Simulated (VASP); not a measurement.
# TaN: density of states

TaN, cubic, space group Fm3̄m (No. 225); a = 4.379 Å. Computed with PBEsol in VASP (13 × 13 × 13 k-points). The cell was relaxed with PBEsol. Zero is the Fermi level.

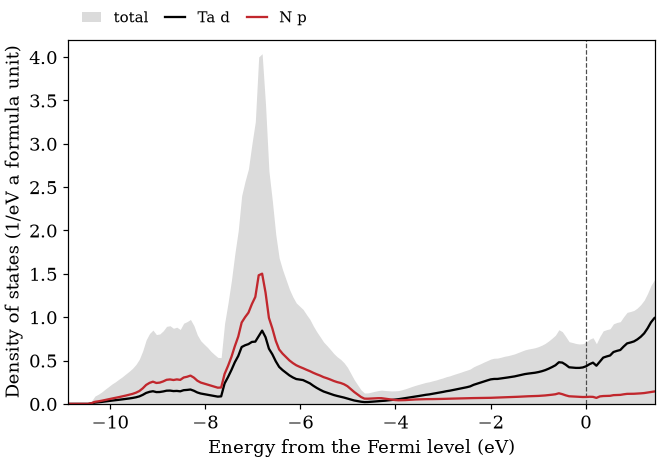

At the Fermi level there are 0.71 states per eV and formula unit; within 0.3 eV of it the states are mostly Ta d (about 60 %). The filled states reach without a break from zero down to about −10.4 eV and hold 8 electrons a formula unit. The uppermost eV alone is mostly Ta d (about 60 %), then N p (15 %). The run's other 8 electrons a formula unit lie deeper. The curves by orbital and the shares of the total count only what lies inside spheres round the atoms; the rest lies between them. No spin–orbit coupling is included, which for Ta changes the states noticeably.

Cost of the run (VASP, SCF and DOS, PBEsol, TaN, 2 atoms, k-mesh 13×13×13, cutoff 520 eV): 12 s of wall time on 2 MPI ranks of Intel Xeon Platinum 8559C (Emerald Rapids), shared host.
